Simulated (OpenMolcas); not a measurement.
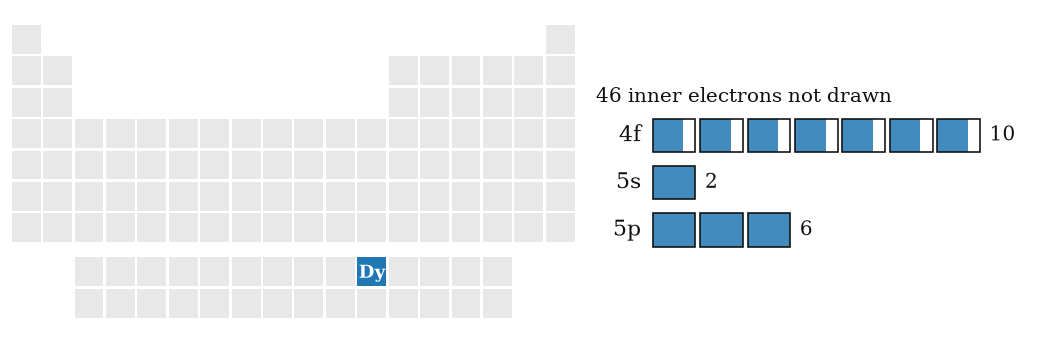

Left, the place of dysprosium in the periodic table; right, the outer shells of the leading configuration of the lowest level: a box for each of the 2l + 1 orbitals, shaded by the share of the shell that is filled, with the electron count at the right.

Run report: Dy²⁺, multiconfigurational calculation (part 1 of 2)

System: Dy²⁺, among 7 point charges of −0.25 e at 2.67 Å, pentagonal bipyramid (D5h), axial distortion 0.96, whose field is part of the energies.
Method: state-averaged CASSCF, active space 10 electrons in the shell 4f, basis ANO-RCC-VDZP, DKH2 scalar Hamiltonian, spin-orbit coupling by RASSI with atomic mean-field integrals (OpenMolcas).

## Input
```
&GATEWAY
Coord
1

Dy 0.0 0.0 0.0
Basis=ANO-RCC-VDZP
Group=NoSym
NoMove
AngMom=0.0 0.0 0.0
AMFI
XField
7 Angstrom 0
2.670000 0.000000 0.000000 -0.250000
0.825075 2.539321 0.000000 -0.250000
-2.160075 1.569387 0.000000 -0.250000
-2.160075 -1.569387 0.000000 -0.250000
0.825075 -2.539321 0.000000 -0.250000
0.000000 0.000000 2.563200 -0.250000
0.000000 0.000000 -2.563200 -0.250000
&SEWARD
&RASSCF
FileOrb=start.orb
Symmetry=1
Spin=5
nActEl=10 0 0
Inactive=27
Ras2=7
CIRoot=35 35 1
SDav=35
CIMx=300
Iter=120 100
PrWF=0.3
OrbListing=Nothing
MaxOrb=0
>>> COPY $Project.JobIph JOB001
&RASSCF
FileOrb=start.orb
Symmetry=1
Spin=3
nActEl=10 0 0
Inactive=27
Ras2=7
CIRoot=162 162 1
SDav=210
CIMx=300
Iter=120 100
PrWF=0.3
OrbListing=Nothing
MaxOrb=0
CIOnly
>>> COPY $Project.JobIph JOB002
&RASSCF
FileOrb=start.orb
Symmetry=1
Spin=1
nActEl=10 0 0
Inactive=27
Ras2=7
CIRoot=162 162 1
SDav=196
CIMx=300
Iter=120 100
PrWF=0.3
OrbListing=Nothing
MaxOrb=0
CIOnly
>>> COPY $Project.JobIph JOB003
&RASSI
NrOfJobIphs=3 33 106 31
1 2 3 4 5 6 7 8 9 10 11 12 13 14 15 16 17 18 19 20 21 22 23 24 25 26 27
28 29 30 31 32 33
1 2 3 4 5 6 7 8 9 10 11 12 13 14 15 16 17 18 19 20 21 22 23 24 25 26 27
28 29 30 31 32 33 34 35 36 37 38 39 40 41 42 43 44 45 46 47 48 49 50 51
52 53 54 55 56 57 58 59 60 61 62 63 64 65 66 67 68 69 70 71 72 73 74 75
76 77 78 79 80 81 82 83 84 85 86 87 88 89 90 91 92 93 94 95 96 97 98 99
100 101 102 103 104 105 106
1 2 3 4 5 6 7 8 9 10 11 12 13 14 15 16 17 18 19 20 21 22 23 24 25 26 27
28 29 30 31
IphNames
JOB001
JOB002
JOB003
EJob
SpinOrbit
DIPRint=1.0
SOCoupling=1000.0
Subsets=2
Property=9
'ANGMOM' 1 'ANGMOM' 2 'ANGMOM' 3 'MLTPL  1' 1 'MLTPL  1' 2 'MLTPL  1' 3
'AMFI' 1 'AMFI' 2 'AMFI' 3
SOProperty=3
'ANGMOM' 1 'ANGMOM' 2 'ANGMOM' 3
```

The file start.orb holds starting orbitals from an earlier step. A driver script formed the levels outside the program, from RASSI's spin-orbit matrix and the active-space energies, averaged over the components of each term or state.

Command:
```bash
OMP_NUM_THREADS=1 MOLCAS_MEM=2252 MOLCAS_PROJECT=a pymolcas a.inp > a.log  # once for each step of the input, in one work folder
```

## Log (extracts)
```
--- SEWARD ---
Basis set label: DY.ANO-RCC...7S6P4D2F1G.

      Electronic valence basis set:
      ------------------
      Associated Effective Charge  66.000000 au
      Associated Actual Charge     66.000000 au
      Nuclear Model: Point charge

      Shell  nPrim  nBasis  Cartesian Spherical Contaminant
         s      25       7        X
         p      22       6        X
         d      15       4                 X
         f      11       2                 X
         g       4       1                 X
                  Relativistic Douglas-Kroll-Hess integrals:
                    - DKH order of Hamiltonian: 2
                    - DKH order of Properties : 0
                  Atomic mean-field integrals
--- RASSCF ---
Wave function specifications:
      -----------------------------

      Number of closed shell electrons          54
      Number of electrons in active shells      10
      Max number of holes in RAS1 space          0
      Max nr of electrons in RAS3 space          0
      Number of inactive orbitals               27
      Number of active orbitals                  7
      Number of secondary orbitals              34
      Spin quantum number                      2.0
      State symmetry                             1
Orbital specifications:
      -----------------------

      Symmetry species                           1
                                                 a
      Frozen orbitals                            0
      Inactive orbitals                         27
      Active orbitals                            7
      RAS1 orbitals                              0
      RAS2 orbitals                              7
      RAS3 orbitals                              0
      Secondary orbitals                        34
      Deleted orbitals                           0
      Number of basis functions                 68
      Number of CSFs                            35
      Number of root(s) required                35
      Iter CI   SX   CI       RASSCF       Energy    max ROT     max BLB   max BLB  Level Ln srch  Step   QN
          iter iter root      energy       change     param      element    value   shift minimum  type update
 Nr of preliminary CI iterations:   1
      Total energies have been shifted. Add               -12000.00 au
        1   1    8    0  -146.38418448    0.00E+00   2.66E-02   33  58 1 -1.10E-01*  0.35   0.00    SX    NO
        2   1    8    0  -146.38612514   -1.94E-03* -2.70E-02   28  53 1  1.08E-01*  0.17   0.00    SX    NO
        3   1    8    0  -146.38226004    3.87E-03*  2.99E-02   33  58 1 -1.24E-01*  0.37   0.00    SX    NO
        4   1    8    0  -146.38090908    1.35E-03* -3.25E-02   31  56 1  1.30E-01*  0.15   0.00    SX    NO
        5   1    8    0  -146.37520362    5.71E-03* -2.14E-02   33  58 1 -1.47E-01*  0.40   0.47    SX   YES
        6   1    8    0  -146.39845467   -2.33E-02*  4.26E-03   31  56 1  3.47E-02*  0.23   0.81    QN   YES
        7   1    7    0  -146.39983926   -1.38E-03* -2.52E-04   33  58 1 -2.02E-03*  0.27   0.95    QN   YES
        8   1    6    0  -146.39984429   -5.03E-06*  6.43E-05   27  39 1 -1.33E-04*  0.26   1.05    QN   YES
        9   1    5    0  -146.39984433   -4.43E-08*  6.51E-05   28  43 1 -4.29E-05   0.26   1.34    QN   YES
       10   1    4    0  -146.39984434   -9.88E-09  -5.80E-05   28  43 1 -2.43E-05   0.26   1.51    QN   YES
      Convergence after 10 iterations
       11   1    4    0  -146.39984435   -3.89E-09  -5.80E-05   27  39 1  1.63E-05   0.26   1.51    QN   YES
      Natural orbitals and occupation numbers for root  1
      sym 1:   1.282016   1.663752   1.162315   1.783832   1.162317   1.663752   1.282016
      Natural orbitals and occupation numbers for root  2
      sym 1:   1.231742   1.576748   1.035440   1.413681   1.387812   1.768258   1.586319
      Natural orbitals and occupation numbers for root  3
      sym 1:   1.231741   1.576748   1.586320   1.768259   1.387811   1.413680   1.035441
::    RASSCF root number  1 Total energy: -12146.47468801
::    RASSCF root number  2 Total energy: -12146.47467672
::    RASSCF root number  3 Total energy: -12146.47467672
::    RASSCF root number  4 Total energy: -12146.47464353
::    RASSCF root number  5 Total energy: -12146.47464353
::    RASSCF root number  6 Total energy: -12146.47463436
::    RASSCF root number  7 Total energy: -12146.47463436
::    RASSCF root number  8 Total energy: -12146.47459313
::    RASSCF root number  9 Total energy: -12146.47459313
::    RASSCF root number 10 Total energy: -12146.47454165
::    RASSCF root number 11 Total energy: -12146.47454165
::    RASSCF root number 12 Total energy: -12146.47452856
::    RASSCF root number 13 Total energy: -12146.47452854
::    RASSCF root number 14 Total energy: -12146.39994147
::    RASSCF root number 15 Total energy: -12146.39994147
::    RASSCF root number 16 Total energy: -12146.39985682
::    RASSCF root number 17 Total energy: -12146.39984492
::    RASSCF root number 18 Total energy: -12146.39981148
::    RASSCF root number 19 Total energy: -12146.39981148
::    RASSCF root number 20 Total energy: -12146.39977515
::    RASSCF root number 21 Total energy: -12146.39977515
::    RASSCF root number 22 Total energy: -12146.35727058
::    RASSCF root number 23 Total energy: -12146.35727058
::    RASSCF root number 24 Total energy: -12146.35720559
::    RASSCF root number 25 Total energy: -12146.35720559
::    RASSCF root number 26 Total energy: -12146.35705153
::    RASSCF root number 27 Total energy: -12146.35705153
::    RASSCF root number 28 Total energy: -12146.35702767
::    RASSCF root number 29 Total energy: -12146.35702767
::    RASSCF root number 30 Total energy: -12146.35697899
--- RASSCF ---
Wave function specifications:
      -----------------------------

      Number of closed shell electrons          54
      Number of electrons in active shells      10
      Max number of holes in RAS1 space          0
      Max nr of electrons in RAS3 space          0
      Number of inactive orbitals               27
      Number of active orbitals                  7
      Number of secondary orbitals              34
      Spin quantum number                      1.0
      State symmetry                             1
Orbital specifications:
      -----------------------

      Symmetry species                           1
                                                 a
      Frozen orbitals                            0
      Inactive orbitals                         27
      Active orbitals                            7
      RAS1 orbitals                              0
      RAS2 orbitals                              7
      RAS3 orbitals                              0
      Secondary orbitals                        34
      Deleted orbitals                           0
      Number of basis functions                 68
      Number of CSFs                           210
      Number of root(s) required               162
      Iter CI   SX   CI       RASSCF       Energy    max ROT     max BLB   max BLB  Level Ln srch  Step   QN
          iter iter root      energy       change     param      element    value   shift minimum  type update
 Nr of preliminary CI iterations:   1
        1   1    0    0-12146.29863917    0.00E+00   0.00E+00   30  55 1 -9.75E-03*  0.00   0.00    SX    NO
      Natural orbitals and occupation numbers for root  1
      sym 1:   1.398557   1.419764   1.464490   1.434407   1.464490   1.419736   1.398557
      Natural orbitals and occupation numbers for root  2
      sym 1:   1.398557   1.419736   1.464490   1.434407   1.464490   1.419764   1.398557
      Natural orbitals and occupation numbers for root  3
      sym 1:   1.446340   1.436493   1.395919   1.442495   1.395919   1.436493   1.446340
::    RASSCF root number  1 Total energy: -12146.38595849
::    RASSCF root number  2 Total energy: -12146.38595849
::    RASSCF root number  3 Total energy: -12146.38593914
::    RASSCF root number  4 Total energy: -12146.38593758
::    RASSCF root number  5 Total energy: -12146.38593758
::    RASSCF root number  6 Total energy: -12146.38593323
::    RASSCF root number  7 Total energy: -12146.38593323
::    RASSCF root number  8 Total energy: -12146.38592851
::    RASSCF root number  9 Total energy: -12146.38592851
::    RASSCF root number 10 Total energy: -12146.38592713
::    RASSCF root number 11 Total energy: -12146.38592713
::    RASSCF root number 12 Total energy: -12146.38592137
::    RASSCF root number 13 Total energy: -12146.38592137
::    RASSCF root number 14 Total energy: -12146.38591972
::    RASSCF root number 15 Total energy: -12146.38591967
::    RASSCF root number 16 Total energy: -12146.36124816
::    RASSCF root number 17 Total energy: -12146.36123083
::    RASSCF root number 18 Total energy: -12146.36123083
::    RASSCF root number 19 Total energy: -12146.36118277
::    RASSCF root number 20 Total energy: -12146.36118277
::    RASSCF root number 21 Total energy: -12146.36116758
::    RASSCF root number 22 Total energy: -12146.36116755
::    RASSCF root number 23 Total energy: -12146.36112232
::    RASSCF root number 24 Total energy: -12146.36112232
::    RASSCF root number 25 Total energy: -12146.36109400
::    RASSCF root number 26 Total energy: -12146.36109400
::    RASSCF root number 27 Total energy: -12146.35170394
::    RASSCF root number 28 Total energy: -12146.35170394
::    RASSCF root number 29 Total energy: -12146.35170245
::    RASSCF root number 30 Total energy: -12146.35169717
--- RASSCF ---
Wave function specifications:
      -----------------------------

      Number of closed shell electrons          54
      Number of electrons in active shells      10
      Max number of holes in RAS1 space          0
      Max nr of electrons in RAS3 space          0
      Number of inactive orbitals               27
      Number of active orbitals                  7
      Number of secondary orbitals              34
      Spin quantum number                      0.0
      State symmetry                             1
Orbital specifications:
      -----------------------

      Symmetry species                           1
                                                 a
      Frozen orbitals                            0
      Inactive orbitals                         27
      Active orbitals                            7
      RAS1 orbitals                              0
      RAS2 orbitals                              7
      RAS3 orbitals                              0
      Secondary orbitals                        34
      Deleted orbitals                           0
      Number of basis functions                 68
      Number of CSFs                           196
      Number of root(s) required               162
      Iter CI   SX   CI       RASSCF       Energy    max ROT     max BLB   max BLB  Level Ln srch  Step   QN
          iter iter root      energy       change     param      element    value   shift minimum  type update
 Nr of preliminary CI iterations:   1
        1   1    0    0-12146.22349321    0.00E+00   0.00E+00   30  55 1 -1.71E-02*  0.00   0.00    SX    NO
      Natural orbitals and occupation numbers for root  1
      sym 1:   1.320967   1.307668   1.819644   1.103458   1.819645   1.307652   1.320967
      Natural orbitals and occupation numbers for root  2
      sym 1:   1.320967   1.307652   1.819644   1.103458   1.819645   1.307668   1.320967
      Natural orbitals and occupation numbers for root  3
      sym 1:   1.371247   1.384863   1.610580   1.266604   1.610597   1.384863   1.371247
::    RASSCF root number  1 Total energy: -12146.33173561
::    RASSCF root number  2 Total energy: -12146.33173561
::    RASSCF root number  3 Total energy: -12146.33172133
::    RASSCF root number  4 Total energy: -12146.33172133
::    RASSCF root number  5 Total energy: -12146.33171555
::    RASSCF root number  6 Total energy: -12146.33171555
::    RASSCF root number  7 Total energy: -12146.33169432
::    RASSCF root number  8 Total energy: -12146.33169432
::    RASSCF root number  9 Total energy: -12146.33166732
::    RASSCF root number 10 Total energy: -12146.33166732
::    RASSCF root number 11 Total energy: -12146.33164615
::    RASSCF root number 12 Total energy: -12146.33164615
::    RASSCF root number 13 Total energy: -12146.33163220
::    RASSCF root number 14 Total energy: -12146.33163220
::    RASSCF root number 15 Total energy: -12146.33162467
::    RASSCF root number 16 Total energy: -12146.33162467
::    RASSCF root number 17 Total energy: -12146.33162234
::    RASSCF root number 18 Total energy: -12146.31552964
::    RASSCF root number 19 Total energy: -12146.31552964
::    RASSCF root number 20 Total energy: -12146.31543214
::    RASSCF root number 21 Total energy: -12146.31543214
::    RASSCF root number 22 Total energy: -12146.31536153
::    RASSCF root number 23 Total energy: -12146.30316527
::    RASSCF root number 24 Total energy: -12146.30309979
::    RASSCF root number 25 Total energy: -12146.30309979
::    RASSCF root number 26 Total energy: -12146.30301766
::    RASSCF root number 27 Total energy: -12146.30301766
::    RASSCF root number 28 Total energy: -12146.30295040
::    RASSCF root number 29 Total energy: -12146.30295040
::    RASSCF root number 30 Total energy: -12146.30285684
```

(Continued in part 2.) Outcome of the run: converged.

Run time: the OpenMolcas run behind this took 72 s of wall time on one thread of Arm Neoverse V1. The host was shared with other jobs, which can slow a run.
